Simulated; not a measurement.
# NaH: band edges against volume, part 2 of 3

Aim: follow the gap, extrema and masses of NaH with volume. The cell was relaxed beforehand at this level; its volume lies 5.3 % under that of the starting entry.

DFT PBEsol, scalar-relativistic, plane waves, PAW.

So far, gap on the ground-state mesh (eV): step 2 (tight relaxation) 3.61; step 3 (another volume, V/V0 1.06) 3.52; step 5 (curvature at the band edges, V/V0 1.06) 3.52.

## Step 7: Bands over the whole zone, band mesh 18×18×18, V/V0 1.03

Input file input.yaml:

```yaml
crystal:
  lattice:
    - [0.0, 2.4194103139, 2.4194103139]
    - [2.4194103139, 0.0, 2.4194103139]
    - [2.4194103139, 2.4194103139, 0.0]
  atoms:
    - { symbol: Na, position: [0.0, 0.0, 0.0] }
    - { symbol: H, position: [0.5, 0.5, 0.5] }
kpoints:
  mp_grid: { grid: [8, 8, 8] }
  band_path:
    path:
      - [[0.0, 0.0, 0.0], [0.5, 0.0, 0.5], [0.625, 0.25, 0.625]]
      - [[0.375, 0.375, 0.75], [0.0, 0.0, 0.0], [0.5, 0.5, 0.5], [0.5, 0.25, 0.75], [0.5, 0.0, 0.5]]
    npoints: 8
hamiltonian:
  xc: pbesol
scf:
  occupations: { method: gaussian, width: 0.01 }
  n_extra_bands: 8
output:
  eigenvalues: true
  boltztrap: { nscf_kmesh: [18, 18, 18] }
checkpoint:
  read: start.run
  write: ck
  compress: false
  write_wavefunctions: false
  write_every: 100000
```

On the command line:

```console
$ dft run input.yaml --threads 4 --pin off --max-ram 8192MiB --backend cpu --events-out ev --progress --plain --runs-dir out
```

Numbers of over 12 decimals in the logs are rounded to 6 here.

What it wrote:

```text
[...]
Crystal: 2 atoms, lattice volume = 28.324 Å³
Basis set: ecut = 420 eV, 537 PW (Γ)
Bands: 13, of which v1, the nominal top of the filled ones, is band 5 counted from 1 (4 counted from 0)
Symmetry: 48 space group operations
[...]
k-points: 29 of 512
[...]
--- Band table (eV; the first three rows and the last of 29) ---
  k-point 0: bands = [... 1 lower, -21.1887, -21.1887, -21.1887, -2.8759, 11.2104, 16.1710, 16.1710, 16.1710, ... 4 higher]
  k-point 1: bands = [... 1 lower, -21.2028, -21.1904, -21.1904, -2.6065, 10.3001, 13.5825, 15.4000, 15.4000, ... 4 higher]
  k-point 2: bands = [... 1 lower, -21.2366, -21.1944, -21.1944, -1.8389, 7.9203, 12.1560, 14.6255, 14.6255, ... 4 higher]
  k-point 28: bands = [... 1 lower, -21.2472, -21.2472, -21.2230, 0.8250, 6.6186, 6.6186, 9.0361, 17.0445, ... 4 higher]
[key lines of the parts left out:]
SCF converged after 2 iterations
Free energy (F): -1491.908846 eV
Fermi energy:    2.605649 eV
```

Run time: 0.92 s. Hardware: 4 threads of Arm Neoverse V1, shared host; peak memory 0.27 GiB.

Electronic bands along the path, in eV, zero at the Fermi level of the run; v1 is the highest filled band, c1 the lowest empty one:

```csv
point,v1,c1,c2,c3
Γ,-5.48,8.61,13.56,13.56
X,-1.96,2.62,7.97,8.69
U,-1.90,3.31,4.37,9.29
jump to K,-1.90,3.31,4.37,9.29
Γ,-5.48,8.61,13.56,13.56
L,-2.68,1.78,8.82,11.41
W,-1.78,4.01,4.01,6.43
X,-1.96,2.62,7.97,8.69
```

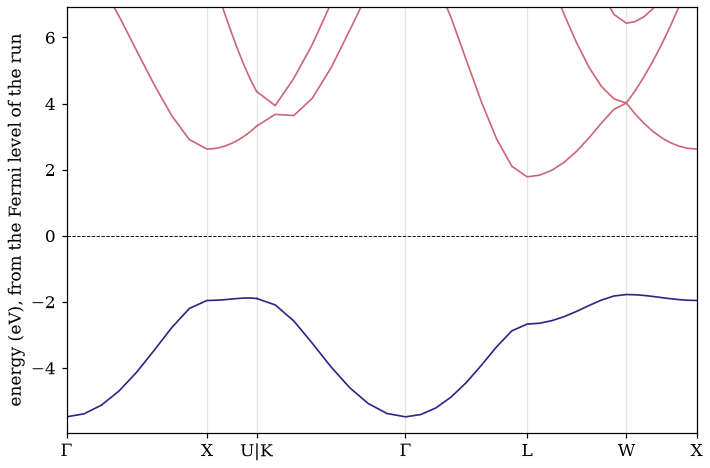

Electronic bands along the path; lines of filled and empty bands in two colours.

The path shows an indirect gap of 3.56 eV (valence top at W, conduction bottom at L). The least direct gap is 4.46 eV.

## Step 8: Curvature at the band edges, V/V0 1.03

input.yaml, the sections that differ from step 7:

```yaml
kpoints:
  mp_grid: { grid: [8, 8, 8] }
output:
  eigenvalues: true
  eigenstates:
    kpoints:
      - [0.0, 0.0, -0.5]
      - [0.0, 0.003080489, -0.496919511]
      - [0.003080489, 0.0, -0.496919511]
      - [0.003080489, 0.003080489, -0.5]
      - [0.002178235, 0.002178235, -0.495643531]
      - [-0.002178235, 0.002178235, -0.5]
      - [0.002178235, 0.004356469, -0.497821765]
      - [-0.002178235, 0.0, -0.497821765]
      [... 151 more points cut here ...]
# crystal, hamiltonian, scf, checkpoint: as in step 7
```

What it wrote:

```text
[...]
Crystal: 2 atoms, lattice volume = 28.324 Å³
Basis set: ecut = 420 eV, 537 PW (Γ)
Bands: 13, of which v1, the nominal top of the filled ones, is band 5 counted from 1 (4 counted from 0)
Symmetry: 48 space group operations
[...]
k-points: 29 of 512
[...]
--- Band table (eV; the first three rows and the last of 29) ---
  k-point 0: bands = [... 1 lower, -21.1887, -21.1887, -21.1887, -2.8759, 11.2104, 16.1710, 16.1710, 16.1710, ... 4 higher]
  k-point 1: bands = [... 1 lower, -21.2028, -21.1904, -21.1904, -2.6065, 10.3001, 13.5825, 15.4000, 15.4000, ... 4 higher]
  k-point 2: bands = [... 1 lower, -21.2366, -21.1944, -21.1944, -1.8389, 7.9203, 12.1560, 14.6255, 14.6255, ... 4 higher]
  k-point 28: bands = [... 1 lower, -21.2472, -21.2472, -21.2230, 0.8250, 6.6186, 6.6186, 9.0361, 17.0445, ... 4 higher]
[key lines of the parts left out:]
SCF converged after 2 iterations
Free energy (F): -1491.908846 eV
Fermi energy:    2.605649 eV
```

Elapsed: 0.71 s, on 4 threads; peak memory 0.26 GiB.

At V/V0 = 1.03 the gap is 3.56 eV, from W to L, against 3.52 eV (W to L) at 1.06.

## Step 9: Another volume, V/V0 0.97

The next volume of the series.

The cell differs from the one that the last finished run ended in (a 3.422 → 3.354 Å, b 3.422 → 3.354 Å, c 3.422 → 3.354 Å).

Input file input.yaml:

```yaml
crystal:
  lattice:
    - [0.0, 2.3714885432, 2.3714885432]
    - [2.3714885432, 0.0, 2.3714885432]
    - [2.3714885432, 2.3714885432, 0.0]
  atoms:
    - { symbol: Na, position: [0.0, 0.0, 0.0] }
    - { symbol: H, position: [0.5, 0.5, 0.5] }
kpoints:
  mp_grid: { grid: [8, 8, 8] }
hamiltonian:
  xc: pbesol
scf:
  occupations: { method: gaussian, width: 0.02 }
output:
  forces: true
  stress: true
  eigenvalues: true
```

What it wrote:

```text
[...]
Crystal: 2 atoms, lattice volume = 26.674 Å³
Basis set: ecut = 420 eV, 531 PW (Γ), exchange–correlation on 48×48×48 points (8 copies of the dense FFT grid, shifted against one another)
Bands: 9, of which v1, the nominal top of the filled ones, is band 5 counted from 1 (4 counted from 0)
Symmetry: 48 space group operations
[...]
k-points: 29 of 512
[...]
Free energy (F): -1491.908632 eV
[...]
Internal energy: -1491.908632 eV  (E = F + TS)
E sigma→0 (E₀):  -1491.908632 eV
Fermi energy:    2.967695 eV
[...]
--- Stress (GPa, compression-positive) ---
        0.778401      -0.000000      -0.000000
       -0.000000       0.778401      -0.000000
       -0.000000      -0.000000       0.778401
  P = ⅓ Tr σ = 0.7784 GPa (7.784 kbar)
--- Band table (eV; the first three rows and the last of 29) ---
[...]
[key lines of the parts left out:]
SCF converged after 6 iterations
```

Wall time 0.32 s (4 threads); peak memory 0.25 GiB; 0.76 s of CPU time.

The run ends at a pressure of 0.78 GPa.

## Step 10: Band mesh and path, band mesh 18×18×18, V/V0 0.97

input.yaml, the sections that differ from step 9:

```yaml
kpoints:
  mp_grid: { grid: [8, 8, 8] }
  band_path:
    path:
      - [[0.0, 0.0, 0.0], [0.5, 0.0, 0.5], [0.625, 0.25, 0.625]]
      - [[0.375, 0.375, 0.75], [0.0, 0.0, 0.0], [0.5, 0.5, 0.5], [0.5, 0.25, 0.75], [0.5, 0.0, 0.5]]
    npoints: 8
scf:
  occupations: { method: gaussian, width: 0.01 }
  n_extra_bands: 8
output:
  eigenvalues: true
  boltztrap: { nscf_kmesh: [18, 18, 18] }
checkpoint:
  read: start.run
  write: ck
  compress: false
  write_wavefunctions: false
  write_every: 100000
# crystal, hamiltonian: as in step 9
```

What it wrote:

```text
[...]
Crystal: 2 atoms, lattice volume = 26.674 Å³
Basis set: ecut = 420 eV, 531 PW (Γ)
Bands: 13, of which v1, the nominal top of the filled ones, is band 5 counted from 1 (4 counted from 0)
Symmetry: 48 space group operations
[...]
k-points: 29 of 512
[...]
--- Band table (eV; the first three rows and the last of 29) ---
  k-point 0: bands = [... 1 lower, -20.7749, -20.7749, -20.7749, -2.7342, 12.0632, 16.9306, 16.9306, 16.9306, ... 4 higher]
  k-point 1: bands = [... 1 lower, -20.7923, -20.7769, -20.7769, -2.4512, 11.0672, 14.3042, 16.1734, 16.1734, ... 4 higher]
  k-point 2: bands = [... 1 lower, -20.8338, -20.7818, -20.7818, -1.6453, 8.5116, 12.8877, 15.3649, 15.3649, ... 4 higher]
  k-point 28: bands = [... 1 lower, -20.8462, -20.8462, -20.8167, 1.1405, 7.0866, 7.0866, 9.7049, 18.0801, ... 4 higher]
[key lines of the parts left out:]
SCF converged after 2 iterations
Free energy (F): -1491.908627 eV
Fermi energy:    2.967708 eV
```

The job ended after 0.89 s (4 threads; peak memory 0.26 GiB).

Electronic bands along the path, in eV, zero at the Fermi level of the run; v1 is the highest filled band, c1 the lowest empty one:

| point | v1 | c1 | c2 | c3 |
| --- | --- | --- | --- | --- |
| Γ | -5.70 | 9.10 | 13.96 | 13.96 |
| X | -2.02 | 2.69 | 8.14 | 9.02 |
| U | -1.95 | 3.40 | 4.51 | 9.62 |
| jump to K | -1.95 | 3.40 | 4.51 | 9.62 |
| Γ | -5.70 | 9.10 | 13.96 | 13.96 |
| L | -2.75 | 1.83 | 9.19 | 11.73 |
| W | -1.83 | 4.12 | 4.12 | 6.74 |
| X | -2.02 | 2.69 | 8.14 | 9.02 |

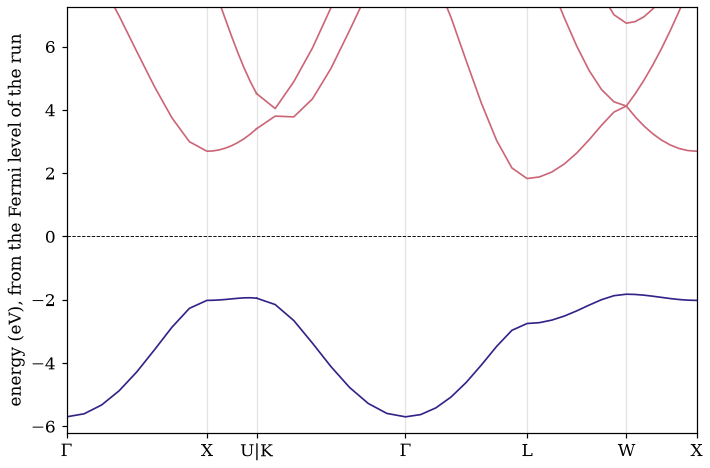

Electronic bands along the path; lines of filled and empty bands in two colours.

On this path the gap is indirect, 3.65 eV, with the valence top at W and the conduction bottom at L. The least direct gap is 4.58 eV.

## Step 11: Effective masses, V/V0 0.97

input.yaml, the sections that differ from step 10:

```yaml
kpoints:
  mp_grid: { grid: [8, 8, 8] }
output:
  eigenvalues: true
  eigenstates:
    kpoints:
      - [0.0, 0.0, -0.5]
      - [0.0, 0.003019473, -0.496980527]
      - [0.003019473, 0.0, -0.496980527]
      - [0.003019473, 0.003019473, -0.5]
      - [0.00213509, 0.00213509, -0.49572982]
      - [-0.00213509, 0.00213509, -0.5]
      - [0.00213509, 0.00427018, -0.49786491]
      - [-0.00213509, 0.0, -0.49786491]
      [... 204 more points cut here ...]
# crystal, hamiltonian, scf, checkpoint: as in step 10
```

What it wrote:

```text
[...]
Crystal: 2 atoms, lattice volume = 26.674 Å³
Basis set: ecut = 420 eV, 531 PW (Γ)
Bands: 13, of which v1, the nominal top of the filled ones, is band 5 counted from 1 (4 counted from 0)
Symmetry: 48 space group operations
[...]
k-points: 29 of 512
[...]
--- Band table (eV; the first three rows and the last of 29) ---
  k-point 0: bands = [... 1 lower, -20.7749, -20.7749, -20.7749, -2.7342, 12.0632, 16.9306, 16.9306, 16.9306, ... 4 higher]
  k-point 1: bands = [... 1 lower, -20.7923, -20.7769, -20.7769, -2.4512, 11.0672, 14.3042, 16.1734, 16.1734, ... 4 higher]
  k-point 2: bands = [... 1 lower, -20.8338, -20.7818, -20.7818, -1.6453, 8.5116, 12.8877, 15.3649, 15.3649, ... 4 higher]
  k-point 28: bands = [... 1 lower, -20.8462, -20.8462, -20.8167, 1.1405, 7.0866, 7.0866, 9.7049, 18.0801, ... 4 higher]
[key lines of the parts left out:]
SCF converged after 2 iterations
Free energy (F): -1491.908627 eV
Fermi energy:    2.967708 eV
```

It took 0.81 s on 4 threads; peak memory 0.27 GiB; 2.5 s of CPU time.

At V/V0 = 0.97 the gap is 3.65 eV, from W to L, against 3.56 eV (W to L) at 1.03.

## Step 12: Another volume, V/V0 0.94

The next volume of the series.

The cell differs from the one that the last finished run ended in (a 3.354 → 3.319 Å, b 3.354 → 3.319 Å, c 3.354 → 3.319 Å).

Input file input.yaml:

```yaml
crystal:
  lattice:
    - [0.0, 2.346783741, 2.346783741]
    - [2.346783741, 0.0, 2.346783741]
    - [2.346783741, 2.346783741, 0.0]
  atoms:
    - { symbol: Na, position: [0.0, 0.0, 0.0] }
    - { symbol: H, position: [0.5, 0.5, 0.5] }
kpoints:
  mp_grid: { grid: [8, 8, 8] }
hamiltonian:
  xc: pbesol
scf:
  occupations: { method: gaussian, width: 0.02 }
output:
  forces: true
  stress: true
  eigenvalues: true
```

What it wrote:

```text
[...]
Crystal: 2 atoms, lattice volume = 25.849 Å³
Basis set: ecut = 420 eV, 531 PW (Γ), exchange–correlation on 48×48×48 points (8 copies of the dense FFT grid, shifted against one another)
Bands: 9, of which v1, the nominal top of the filled ones, is band 5 counted from 1 (4 counted from 0)
Symmetry: 48 space group operations
[...]
k-points: 29 of 512
[...]
Free energy (F): -1491.902352 eV
[...]
Internal energy: -1491.902352 eV  (E = F + TS)
E sigma→0 (E₀):  -1491.902352 eV
Fermi energy:    3.166382 eV
[...]
--- Stress (GPa, compression-positive) ---
        1.672709       0.000000      -0.000000
        0.000000       1.672709       0.000000
        0.000000      -0.000000       1.672709
  P = ⅓ Tr σ = 1.6727 GPa (16.727 kbar)
--- Band table (eV; the first three rows and the last of 29) ---
[...]
[key lines of the parts left out:]
SCF converged after 6 iterations
```

The job ended after 0.33 s (4 threads; peak memory 0.25 GiB).

The run ends at a pressure of 1.67 GPa.

## Step 13: Bands over the whole zone, band mesh 18×18×18, V/V0 0.94

input.yaml, the sections that differ from step 12:

```yaml
kpoints:
  mp_grid: { grid: [8, 8, 8] }
  band_path:
    path:
      - [[0.0, 0.0, 0.0], [0.5, 0.0, 0.5], [0.625, 0.25, 0.625]]
      - [[0.375, 0.375, 0.75], [0.0, 0.0, 0.0], [0.5, 0.5, 0.5], [0.5, 0.25, 0.75], [0.5, 0.0, 0.5]]
    npoints: 8
scf:
  occupations: { method: gaussian, width: 0.01 }
  n_extra_bands: 8
output:
  eigenvalues: true
  boltztrap: { nscf_kmesh: [18, 18, 18] }
checkpoint:
  read: start.run
  write: ck
  compress: false
  write_wavefunctions: false
  write_every: 100000
# crystal, hamiltonian: as in step 12
```

What it wrote:

```text
[...]
Crystal: 2 atoms, lattice volume = 25.849 Å³
Basis set: ecut = 420 eV, 531 PW (Γ)
Bands: 13, of which v1, the nominal top of the filled ones, is band 5 counted from 1 (4 counted from 0)
Symmetry: 48 space group operations
[...]
k-points: 29 of 512
[...]
--- Band table (eV; the first three rows and the last of 29) ---
  k-point 0: bands = [... 1 lower, -20.5521, -20.5521, -20.5521, -2.6532, 12.5282, 17.3413, 17.3413, 17.3413, ... 4 higher]
  k-point 1: bands = [... 1 lower, -20.5715, -20.5543, -20.5543, -2.3627, 11.4840, 14.6961, 16.5916, 16.5916, ... 4 higher]
  k-point 2: bands = [... 1 lower, -20.6177, -20.5597, -20.5597, -1.5361, 8.8325, 13.2861, 15.7650, 15.7650, ... 4 higher]
  k-point 28: bands = [... 1 lower, -20.6311, -20.6311, -20.5984, 1.3141, 7.3429, 7.3429, 10.0692, 18.6439, ... 4 higher]
[key lines of the parts left out:]
SCF converged after 2 iterations
Free energy (F): -1491.902347 eV
Fermi energy:    3.166383 eV
```

Run time: 0.89 s. Hardware: 4 threads; peak memory 0.26 GiB.

Electronic bands along the path, in eV, zero at the Fermi level of the run; v1 is the highest filled band, c1 the lowest empty one:

```csv
point,v1,c1,c2
Γ,-5.82,9.36,14.18
X,-2.06,2.73,8.23
U,-1.98,3.45,4.59
jump to K,-1.98,3.45,4.59
Γ,-5.82,9.36,14.18
L,-2.79,1.85,9.39
W,-1.85,4.18,4.18
X,-2.06,2.73,8.23
```

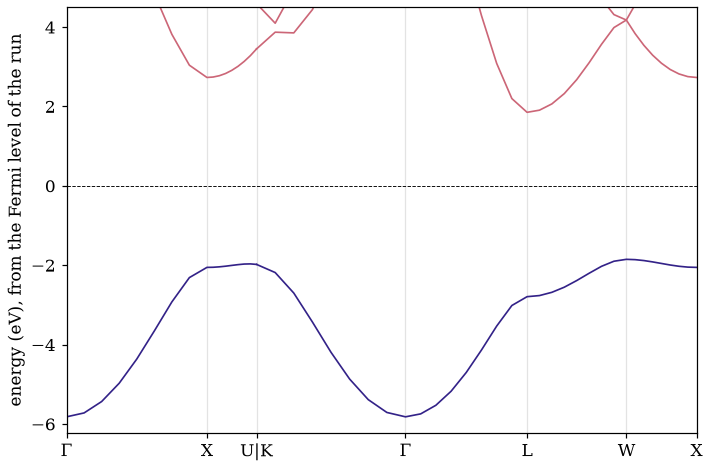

Electronic bands along the path; lines of filled and empty bands in two colours.

The path shows an indirect gap of 3.70 eV (valence top at W, conduction bottom at L). The least direct gap is 4.65 eV.

## Step 14: Effective masses, V/V0 0.94

input.yaml, the sections that differ from step 13:

```yaml
kpoints:
  mp_grid: { grid: [8, 8, 8] }
output:
  eigenvalues: true
  eigenstates:
    kpoints:
      - [0.0, 0.0, -0.5]
      - [0.0, 0.002988018, -0.497011982]
      - [0.002988018, 0.0, -0.497011982]
      - [0.002988018, 0.002988018, -0.5]
      - [0.002112848, 0.002112848, -0.495774305]
      - [-0.002112848, 0.002112848, -0.5]
      - [0.002112848, 0.004225695, -0.497887152]
      - [-0.002112848, 0.0, -0.497887152]
      [... 204 more points cut here ...]
# crystal, hamiltonian, scf, checkpoint: as in step 13
```

What it wrote:

```text
[...]
Crystal: 2 atoms, lattice volume = 25.849 Å³
Basis set: ecut = 420 eV, 531 PW (Γ)
Bands: 13, of which v1, the nominal top of the filled ones, is band 5 counted from 1 (4 counted from 0)
Symmetry: 48 space group operations
[...]
k-points: 29 of 512
[...]
--- Band table (eV; the first three rows and the last of 29) ---
  k-point 0: bands = [... 1 lower, -20.5521, -20.5521, -20.5521, -2.6532, 12.5282, 17.3413, 17.3413, 17.3413, ... 4 higher]
  k-point 1: bands = [... 1 lower, -20.5715, -20.5543, -20.5543, -2.3627, 11.4840, 14.6961, 16.5916, 16.5916, ... 4 higher]
  k-point 2: bands = [... 1 lower, -20.6177, -20.5597, -20.5597, -1.5361, 8.8325, 13.2861, 15.7650, 15.7650, ... 4 higher]
  k-point 28: bands = [... 1 lower, -20.6311, -20.6311, -20.5984, 1.3141, 7.3429, 7.3429, 10.0692, 18.6439, ... 4 higher]
[key lines of the parts left out:]
SCF converged after 2 iterations
Free energy (F): -1491.902347 eV
Fermi energy:    3.166383 eV
```

The job ended after 0.8 s (4 threads; peak memory 0.26 GiB; 2.5 s of CPU time).

Principal masses from central differences at 0.008 and 0.03 1/Å; none where several bands meet, where no mass tensor could be fitted or where the gap at the point is too small for a parabola; further search points (duplicates, points on the flank of a listed extremum, points without a mass tensor) are left out. Band extrema:

```
      band  point    k1    k2     k3  valleys in the zone  degeneracy  E - E_VBM (eV)  direct gap there (eV)  m1 (m_e)  m2 (m_e)  m3 (m_e)  DOS mass of one valley (m_e)  conductivity mass (m_e)  non-parabolicity (1/eV)
conduction      L     0     0   -0.5                    4           1           3.705                  4.645      0.22     0.998     0.998                         0.603                    0.458                        -
conduction      X     0  -0.5   -0.5                    3           1           4.582                  4.785     0.325      1.19      1.19                         0.774                    0.632                        -
   valence      W  0.25  -0.5  -0.25                    6           1               0                  6.029       1.1       1.1      3.48                          1.62                     1.43                        -
```

At V/V0 = 0.94 the gap is 3.70 eV, from W to L, against 3.65 eV (W to L) at 0.97.

## Step 15: Another volume, V/V0 0.9

The next volume of the series.

The cell differs from the one that the last finished run ended in (a 3.319 → 3.271 Å, b 3.319 → 3.271 Å, c 3.319 → 3.271 Å).

Input file input.yaml:

```yaml
crystal:
  lattice:
    - [0.0, 2.313012373, 2.313012373]
    - [2.313012373, 0.0, 2.313012373]
    - [2.313012373, 2.313012373, 0.0]
  atoms:
    - { symbol: Na, position: [0.0, 0.0, 0.0] }
    - { symbol: H, position: [0.5, 0.5, 0.5] }
kpoints:
  mp_grid: { grid: [8, 8, 8] }
hamiltonian:
  xc: pbesol
scf:
  occupations: { method: gaussian, width: 0.02 }
output:
  forces: true
  stress: true
  eigenvalues: true
```

What it wrote:

```text
[...]
Crystal: 2 atoms, lattice volume = 24.749 Å³
Basis set: ecut = 420 eV, 531 PW (Γ), exchange–correlation on 48×48×48 points (8 copies of the dense FFT grid, shifted against one another)
Bands: 9, of which v1, the nominal top of the filled ones, is band 5 counted from 1 (4 counted from 0)
Symmetry: 48 space group operations
[...]
k-points: 29 of 512
[...]
Free energy (F): -1491.886189 eV
[...]
Internal energy: -1491.886189 eV  (E = F + TS)
E sigma→0 (E₀):  -1491.886189 eV
Fermi energy:    3.452485 eV
[...]
--- Stress (GPa, compression-positive) ---
        3.084241      -0.000000       0.000000
        0.000000       3.084241       0.000000
        0.000000       0.000000       3.084241
  P = ⅓ Tr σ = 3.0842 GPa (30.842 kbar)
--- Band table (eV; the first three rows and the last of 29) ---
[...]
[key lines of the parts left out:]
SCF converged after 6 iterations
```

Elapsed: 0.33 s, on 4 threads; peak memory 0.25 GiB; 0.78 s of CPU time.

The run ends at a pressure of 3.08 GPa.

(Continued in part 3 of 3.)

[Launcher and loader lines and one remark on files are left out of these logs.]

[Logs are printed without paths, hosts, clocks, repeated set-up lines and the standing remarks that a program may print on its own settings, such as how far it seeks lower states.]

[Hosts, paths, dates, database ids (printed as entryN), source tags and the programs' standing remarks are cut or masked in the printed files.]
